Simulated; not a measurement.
Run report: C₃H₈Ga, geometry relaxation (part 1 of 3)

- system: C₃H₈Ga, multiplicity 2
- method: UKS PBE0-D4/def2-TZVP

Figures and captions count atoms from 1; the log counts them from 0 in places.

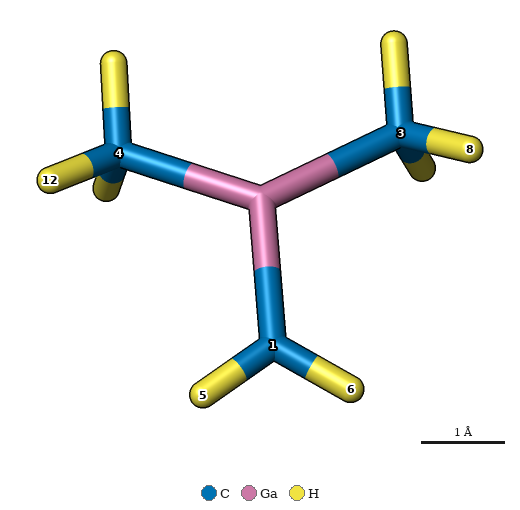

*The input geometry (stick view, seen at a tilt; atoms are numbered from 1 in the order of the input). Sticks mark near contacts.*

Bond lengths as drawn: C–Ga 1.97 to 1.99 Å and C–H 1.09 Å.

## The input
```yaml
crystal:
  periodic: [false, false, false]
  atoms:
    - {symbol: C, position_ang: [-0.849045, -1.759060, 1.413932]}
    - {symbol: Ga, position_ang: [-0.659511, -0.002823, 0.535582]}
    - {symbol: C, position_ang: [-1.496812, 0.186585, -1.255919]}
    - {symbol: C, position_ang: [-0.283465, 1.588528, 1.648130]}
    - {symbol: H, position_ang: [-0.526160, -1.968771, 2.433482]}
    - {symbol: H, position_ang: [-1.370081, -2.605710, 0.967009]}
    - {symbol: H, position_ang: [-1.083708, 1.024574, -1.823588]}
    - {symbol: H, position_ang: [-1.398057, -0.720137, -1.859128]}
    - {symbol: H, position_ang: [-2.567912, 0.378027, -1.139990]}
    - {symbol: H, position_ang: [0.152723, 2.397676, 1.056592]}
    - {symbol: H, position_ang: [-1.205359, 1.973064, 2.093783]}
    - {symbol: H, position_ang: [0.404291, 1.351661, 2.463008]}
basis:
  gaussian: {orbitals: def2-TZVP}
magnetization: {spin_polarized: true, initial_magnetization: 1}
hamiltonian: {xc: pbe0, dispersion: d4}
relax: {f_tol: 0.005, max_steps: 200}
```

Run on 4 CPU threads and a GPU, shared host.

Command:
```bash
dft run in.yaml --threads 4 --pin off --events-out ev --progress --plain --max-ram 66560MiB --backend cuda --devices 0, --max-vram 37GiB
```

## The program's output
```
Functional definition: PBE0
  name "PBE0"
  cite "Adamo & Barone, J. Chem. Phys. 110, 6158 (1999) doi:10.1063/1.478522"
  cite "Perdew, Burke & Ernzerhof, Phys. Rev. Lett. 77, 3865 (1996) doi:10.1103/PhysRevLett.77.3865"
  parent pbe
  parameter a = 0.25
  parameter kappa = 0.804
  parameter beta = 0.06672455060314922
  exchange = (1 - a)*pbe_x(kappa = kappa, mu = beta*pi^2/3) + a*exact_x
  correlation = pbe_c(beta = beta)
1305 factors; their error is unknown
mean field evaluation 1: about -55594.7087 eV, gradient 5.6e1 eV
mean field evaluation 2: about -55590.2581 eV, gradient 6.3e1 eV
mean field evaluation 4: about -55608.0543 eV, gradient 2.7e0 eV
mean field evaluation 8: about -55608.0734 eV, gradient 1.1e-1 eV
mean field evaluation 16: about -55608.2466 eV, gradient 7.1e-4 eV
mean field -55608.24664477 eV, -2043.5653715720 hartree, gradient 6.0e-5 eV, S^2 0.754395; 0 other end points of the search recorded, 0 dependent functions left out
the calculation of the forces begins
reference -55608.24667903 eV, -2043.5653728309 hartree; 29, 28 occupied and 160, 161 virtual orbitals, 1305 factors
relax step   1: F+E_penalty+E_count = -55608.42505862 eV  Δ(F+E_penalty+E_count) = +0.000e0 eV  max|allowed force component| = 9.840e-1 eV/Å  Δτ_max = 0.0000 Å  (32 SCF iters, accepted)
these checks for a lower state are left out or cut short: starts, cluster_reference, orbital_swaps, neighbouring_geometries, increment
1305 factors; their error is unknown
mean field -55608.31623784 eV, -2043.5679290700 hartree, gradient 1.7e-5 eV, S^2 0.754321; 0 other end points of the search recorded, 0 dependent functions left out
[... from here on the field's lines of each further geometry are left out, up to the last ...]
relax step   2: F+E_penalty+E_count = -55608.49404415 eV  Δ(F+E_penalty+E_count) = -6.899e-2 eV  max|allowed force component| = 4.779e-1 eV/Å  Δτ_max = 0.1914 Å  (38 SCF iters, accepted)
relax step   3: F+E_penalty+E_count = -55608.51101236 eV  Δ(F+E_penalty+E_count) = -1.697e-2 eV  max|allowed force component| = 1.578e-1 eV/Å  Δτ_max = 0.0664 Å  (34 SCF iters, accepted)
relax step   4: F+E_penalty+E_count = -55608.51615067 eV  Δ(F+E_penalty+E_count) = -5.138e-3 eV  max|allowed force component| = 6.292e-2 eV/Å  Δτ_max = 0.0594 Å  (34 SCF iters, accepted)
relax step   5: F+E_penalty+E_count = -55608.51735148 eV  Δ(F+E_penalty+E_count) = -1.201e-3 eV  max|allowed force component| = 9.592e-3 eV/Å  Δτ_max = 0.0232 Å  (34 SCF iters, accepted)
relax step   6: F+E_penalty+E_count = -55608.51742594 eV  Δ(F+E_penalty+E_count) = -7.446e-5 eV  max|allowed force component| = 1.914e-3 eV/Å  Δτ_max = 0.0077 Å  (34 SCF iters, accepted)
relax step   7: F+E_penalty+E_count = -55608.51747260 eV  Δ(F+E_penalty+E_count) = -4.666e-5 eV  max|allowed force component| = 9.035e-3 eV/Å  Δτ_max = 0.0116 Å  (34 SCF iters, accepted)
relax step   8: F+E_penalty+E_count = -55608.51751095 eV  Δ(F+E_penalty+E_count) = -3.835e-5 eV  max|allowed force component| = 6.877e-3 eV/Å  Δτ_max = 0.0124 Å  (34 SCF iters, accepted)
relax step   9: F+E_penalty+E_count = -55608.51756896 eV  Δ(F+E_penalty+E_count) = -5.800e-5 eV  max|allowed force component| = 1.522e-2 eV/Å  Δτ_max = 0.0229 Å  (34 SCF iters, accepted)
relax step  10: F+E_penalty+E_count = -55608.51756362 eV  Δ(F+E_penalty+E_count) = +5.332e-6 eV  max|allowed force component| = 2.837e-2 eV/Å  Δτ_max = 0.0146 Å  (34 SCF iters, rejected (line search))
relax step  11: F+E_penalty+E_count = -55608.51763224 eV  Δ(F+E_penalty+E_count) = -6.329e-5 eV  max|allowed force component| = 1.079e-2 eV/Å  Δτ_max = 0.0071 Å  (30 SCF iters, accepted)
relax step  12: F+E_penalty+E_count = -55608.51773372 eV  Δ(F+E_penalty+E_count) = -1.015e-4 eV  max|allowed force component| = 3.360e-2 eV/Å  Δτ_max = 0.0369 Å  (34 SCF iters, accepted)
relax step  13: F+E_penalty+E_count = -55608.51778340 eV  Δ(F+E_penalty+E_count) = -4.968e-5 eV  max|allowed force component| = 2.424e-2 eV/Å  Δτ_max = 0.0141 Å  (35 SCF iters, accepted)
relax step  14: F+E_penalty+E_count = -55608.51786321 eV  Δ(F+E_penalty+E_count) = -7.981e-5 eV  max|allowed force component| = 1.853e-2 eV/Å  Δτ_max = 0.0104 Å  (35 SCF iters, accepted)
relax step  15: F+E_penalty+E_count = -55608.51796612 eV  Δ(F+E_penalty+E_count) = -1.029e-4 eV  max|allowed force component| = 2.160e-2 eV/Å  Δτ_max = 0.0363 Å  (33 SCF iters, accepted)
relax step  16: F+E_penalty+E_count = -55608.51802572 eV  Δ(F+E_penalty+E_count) = -5.960e-5 eV  max|allowed force component| = 1.552e-2 eV/Å  Δτ_max = 0.0080 Å  (35 SCF iters, accepted)
relax step  17: F+E_penalty+E_count = -55608.51725262 eV  Δ(F+E_penalty+E_count) = +7.731e-4 eV  max|allowed force component| = 9.569e-2 eV/Å  Δτ_max = 0.0964 Å  (33 SCF iters, rejected (line search))
relax step  18: F+E_penalty+E_count = -55608.51809827 eV  Δ(F+E_penalty+E_count) = -7.254e-5 eV  max|allowed force component| = 2.755e-2 eV/Å  Δτ_max = 0.0265 Å  (34 SCF iters, accepted)
relax step  19: F+E_penalty+E_count = -55608.51775598 eV  Δ(F+E_penalty+E_count) = +3.423e-4 eV  max|allowed force component| = 4.479e-2 eV/Å  Δτ_max = 0.0579 Å  (33 SCF iters, rejected (line search))
relax step  20: F+E_penalty+E_count = -55608.51820704 eV  Δ(F+E_penalty+E_count) = -1.088e-4 eV  max|allowed force component| = 1.726e-2 eV/Å  Δτ_max = 0.0288 Å  (34 SCF iters, accepted)
relax step  21: F+E_penalty+E_count = -55608.51804398 eV  Δ(F+E_penalty+E_count) = +1.631e-4 eV  max|allowed force component| = 5.762e-2 eV/Å  Δτ_max = 0.0497 Å  (33 SCF iters, rejected (line search))
relax step  22: F+E_penalty+E_count = -55608.51826772 eV  Δ(F+E_penalty+E_count) = -6.068e-5 eV  max|allowed force component| = 7.068e-3 eV/Å  Δτ_max = 0.0183 Å  (34 SCF iters, accepted)
relax step  23: F+E_penalty+E_count = -55608.51831546 eV  Δ(F+E_penalty+E_count) = -4.774e-5 eV  max|allowed force component| = 1.828e-2 eV/Å  Δτ_max = 0.0242 Å  (35 SCF iters, accepted)
relax step  24: F+E_penalty+E_count = -55608.51833488 eV  Δ(F+E_penalty+E_count) = -1.942e-5 eV  max|allowed force component| = 1.209e-2 eV/Å  Δτ_max = 0.0020 Å  (27 SCF iters, accepted)
relax step  25: F+E_penalty+E_count = -55608.51838360 eV  Δ(F+E_penalty+E_count) = -4.872e-5 eV  max|allowed force component| = 1.298e-2 eV/Å  Δτ_max = 0.0177 Å  (34 SCF iters, accepted)
relax step  26: F+E_penalty+E_count = -55608.51841176 eV  Δ(F+E_penalty+E_count) = -2.816e-5 eV  max|allowed force component| = 1.913e-2 eV/Å  Δτ_max = 0.0184 Å  (34 SCF iters, accepted)
relax step  27: F+E_penalty+E_count = -55608.51843154 eV  Δ(F+E_penalty+E_count) = -1.978e-5 eV  max|allowed force component| = 2.144e-2 eV/Å  Δτ_max = 0.0225 Å  (34 SCF iters, accepted)
relax step  28: F+E_penalty+E_count = -55608.51840668 eV  Δ(F+E_penalty+E_count) = +2.486e-5 eV  max|allowed force component| = 2.371e-2 eV/Å  Δτ_max = 0.0153 Å  (35 SCF iters, rejected (line search))
relax step  29: F+E_penalty+E_count = -55608.51848188 eV  Δ(F+E_penalty+E_count) = -5.034e-5 eV  max|allowed force component| = 7.329e-3 eV/Å  Δτ_max = 0.0076 Å  (35 SCF iters, accepted)
relax step  30: F+E_penalty+E_count = -55608.51851187 eV  Δ(F+E_penalty+E_count) = -2.999e-5 eV  max|allowed force component| = 6.809e-3 eV/Å  Δτ_max = 0.0195 Å  (34 SCF iters, accepted)
relax step  31: F+E_penalty+E_count = -55608.51852443 eV  Δ(F+E_penalty+E_count) = -1.256e-5 eV  max|allowed force component| = 1.473e-2 eV/Å  Δτ_max = 0.0268 Å  (35 SCF iters, accepted)
relax step  32: F+E_penalty+E_count = -55608.51853556 eV  Δ(F+E_penalty+E_count) = -1.112e-5 eV  max|allowed force component| = 1.239e-2 eV/Å  Δτ_max = 0.0031 Å  (27 SCF iters, accepted)
relax step  33: F+E_penalty+E_count = -55608.51854897 eV  Δ(F+E_penalty+E_count) = -1.341e-5 eV  max|allowed force component| = 7.805e-3 eV/Å  Δτ_max = 0.0065 Å  (35 SCF iters, accepted)
relax step  34: F+E_penalty+E_count = -55608.51856208 eV  Δ(F+E_penalty+E_count) = -1.310e-5 eV  max|allowed force component| = 6.474e-3 eV/Å  Δτ_max = 0.0201 Å  (34 SCF iters, accepted)
relax step  35: F+E_penalty+E_count = -55608.49871956 eV  Δ(F+E_penalty+E_count) = +1.984e-2 eV  max|allowed force component| = 3.796e-1 eV/Å  Δτ_max = 0.1950 Å  (33 SCF iters, rejected (line search))
relax step  36: F+E_penalty+E_count = -55608.51854043 eV  Δ(F+E_penalty+E_count) = +2.165e-5 eV  max|allowed force component| = 1.699e-2 eV/Å  Δτ_max = 0.0024 Å  (28 SCF iters, rejected (line search))
the calculation of the forces begins
reference -55608.33987541 eV, -2043.5687977347 hartree; 29, 28 occupied and 160, 161 virtual orbitals, 1305 factors
relax step  37: F+E_penalty+E_count = -55608.51856810 eV  Δ(F+E_penalty+E_count) = -6.020e-6 eV  max|allowed force component| = 1.321e-3 eV/Å  Δτ_max = 0.0012 Å  (27 SCF iters, accepted)
```

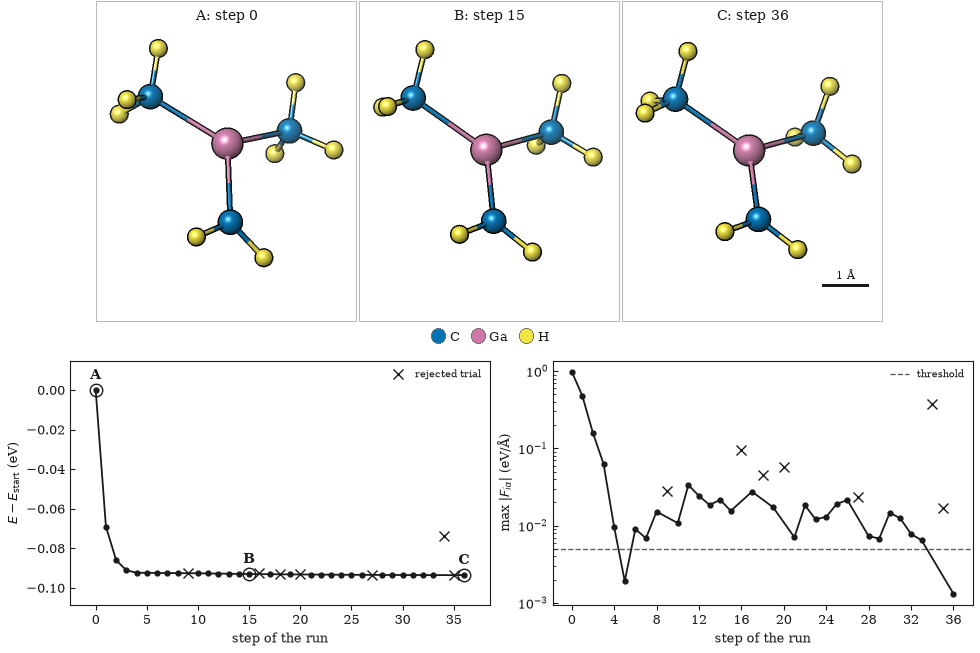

*Frames of the relaxation (ball-and-stick view, seen at a tilt) above the curves, on which the letters mark them (the first geometry is step 0 here and step 1 in the log).*

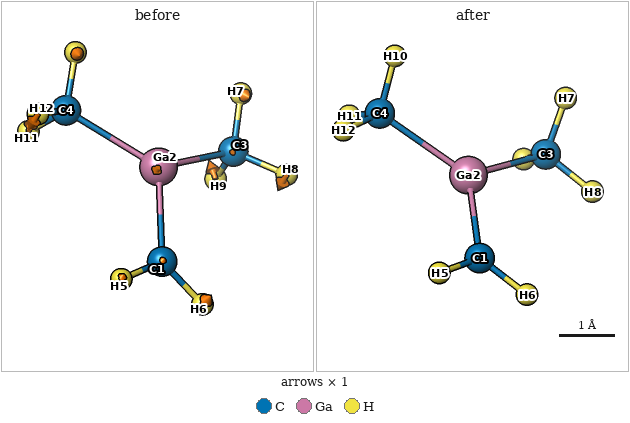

*Before (left) and after (right) the relaxation, at one scale (ball-and-stick view, seen at a tilt). The orange arrows give the displacements, at true length.*

The energy falls by 0.094 eV in 36 geometry steps. Largest force component: 0.98 eV/Å at the start, 0.0013 eV/Å at the end. The line search rejected the trial steps at points 9, 16, 18, 20, 27, 34, 35 (counted from 0) and went back. The largest move after the best rigid fit is that of H8, 0.43 Å. Largest moves by element: H 0.43 Å, Ga 0.24 Å, C 0.12 Å. Distances before and after: C1–Ga2 1.973 → 1.946 Å, Ga2–C3 1.987 → 1.972 Å, Ga2–C4 1.978 → 1.972 Å. Among the angles that change: C1–Ga2–C3 116.5° → 119.5°. (Atoms are counted from 1 in the order of the input.)

```
1305 factors; their error is unknown
mean field -55608.33984120 eV, -2043.5687964777 hartree, gradient 2.0e-5 eV, S^2 0.754183; 1 other end points of the search recorded, 0 dependent functions left out
the calculation of the forces begins
reference -55608.33987541 eV, -2043.5687977347 hartree; 29, 28 occupied and 160, 161 virtual orbitals, 1305 factors
Total energy: -55608.51860230 eV, -2043.5753658268 hartree
Atom 0 at    -0.729298    -1.774955     1.384961 Å, force     0.001321     0.000512     0.000032 eV/Å
Atom 1 at    -0.889325     0.002694     0.608754 Å, force    -0.000152    -0.000017     0.000057 eV/Å
Atom 2 at    -1.590350     0.202870    -1.223605 Å, force     0.000292     0.000150    -0.000497 eV/Å
Atom 3 at    -0.355341     1.577569     1.668799 Å, force     0.000393     0.000234    -0.000206 eV/Å
Atom 4 at    -0.352987    -1.961630     2.388955 Å, force    -0.000437     0.000138     0.000098 eV/Å
Atom 5 at    -1.005763    -2.687629     0.860540 Å, force    -0.000493    -0.000402    -0.000171 eV/Å
Atom 6 at    -0.879801     0.751518    -1.848108 Å, force    -0.000571    -0.000299     0.000367 eV/Å
Atom 7 at    -1.796938    -0.757619    -1.698008 Å, force    -0.000143     0.000242     0.000222 eV/Å
Atom 8 at    -2.515985     0.785837    -1.212693 Å, force     0.000346     0.000030     0.000059 eV/Å
Atom 9 at     0.395716     2.163852     1.132022 Å, force    -0.000483    -0.000348     0.000432 eV/Å
Atom 10 at    -1.214590     2.235783     1.827500 Å, force     0.000328    -0.000278    -0.000181 eV/Å
Atom 11 at     0.051565     1.305325     2.643777 Å, force    -0.000402     0.000036    -0.000213 eV/Å
Dipole moment:     0.000753    -0.017769     0.008168 e Å
```

## Trajectory as extended XYZ (Å, eV, eV/Å), 37 frames, from step=1 to step=37
```
12
Properties=species:S:1:pos:R:3:forces:R:3 step=1 energy=-55608.42506
C    -0.8490   -1.7591    1.4139    0.1714   0.2242  -0.0680
Ga   -0.6595   -0.0028    0.5356   -0.9840  -0.1593   0.2485
C    -1.4968    0.1866   -1.2559    0.3717  -0.0587  -0.1444
C    -0.2835    1.5885    1.6481    0.4622  -0.0472  -0.1068
H    -0.5262   -1.9688    2.4335    0.0317   0.0440  -0.0409
H    -1.3701   -2.6057    0.9670    0.0624   0.0635  -0.0734
H    -1.0837    1.0246   -1.8236   -0.0071  -0.0295   0.0107
H    -1.3981   -0.7201   -1.8591    0.0117   0.0397   0.0283
H    -2.5679    0.3780   -1.1400   -0.0048   0.0026   0.1522
H     0.1527    2.3977    1.0566   -0.0168  -0.0015   0.0297
H    -1.2054    1.9731    2.0938   -0.0766  -0.1225  -0.0637
H     0.4043    1.3517    2.4630   -0.0218   0.0448   0.0277
12
Properties=species:S:1:pos:R:3:forces:R:3 step=2 energy=-55608.49404
C    -0.9050   -1.7413    1.4466    0.0399  -0.4299  -0.2343
Ga   -0.8415    0.0197    0.5905    0.0520  -0.0275  -0.0104
C    -1.5082    0.1894   -1.2716    0.0587   0.0037   0.1413
C    -0.2700    1.5918    1.6560    0.0027  -0.1117  -0.1299
H    -0.4906   -1.9717    2.4320   -0.1061   0.1266  -0.1123
H    -1.2607   -2.6528    0.9322    0.1110   0.4779   0.2242
H    -1.0520    1.0125   -1.8287   -0.0098  -0.0356   0.1032
H    -1.3981   -0.7298   -1.8523   -0.0075   0.0179   0.0787
H    -2.5795    0.4027   -1.1897   -0.0353   0.0029  -0.0964
H     0.1879    2.3761    1.0474   -0.0570  -0.0614  -0.0046
H    -1.1786    2.0087    2.1010    0.0071   0.0838   0.0667
H     0.4132    1.3381    2.4697   -0.0556  -0.0467  -0.0262
12
Properties=species:S:1:pos:R:3:forces:R:3 step=3 energy=-55608.51101
C    -0.8455   -1.7534    1.4197   -0.1152   0.1578  -0.0236
Ga   -0.8494    0.0166    0.5901    0.0809  -0.0549  -0.0275
C    -1.5159    0.1882   -1.2641   -0.0942   0.0061   0.1024
C    -0.2766    1.5813    1.6538   -0.1359  -0.0236   0.0157
H    -0.5251   -1.9329    2.4448    0.0203  -0.0438  -0.0450
H    -1.2456   -2.6386    0.9268    0.0710  -0.0018   0.0370
H    -1.0331    1.0004   -1.8111    0.0292  -0.0248   0.0067
H    -1.4189   -0.7400   -1.8312    0.0429   0.0270   0.0185
H    -2.5854    0.4259   -1.2176    0.0216   0.0025  -0.0225
H     0.1747    2.3626    1.0389    0.0374  -0.0390   0.0020
H    -1.1672    2.0201    2.1191    0.0154   0.0014  -0.0076
H     0.4050    1.3134    2.4637    0.0266  -0.0069  -0.0560
```

Cost: the PBE0-D4/def2-TZVP relaxation behind this (12 atoms in its input) took 84 s of wall time on one NVIDIA H100 GPU, with 4 threads of AMD EPYC 7R13. The machine and GPU were shared, so the time is rough. The program was a development build.
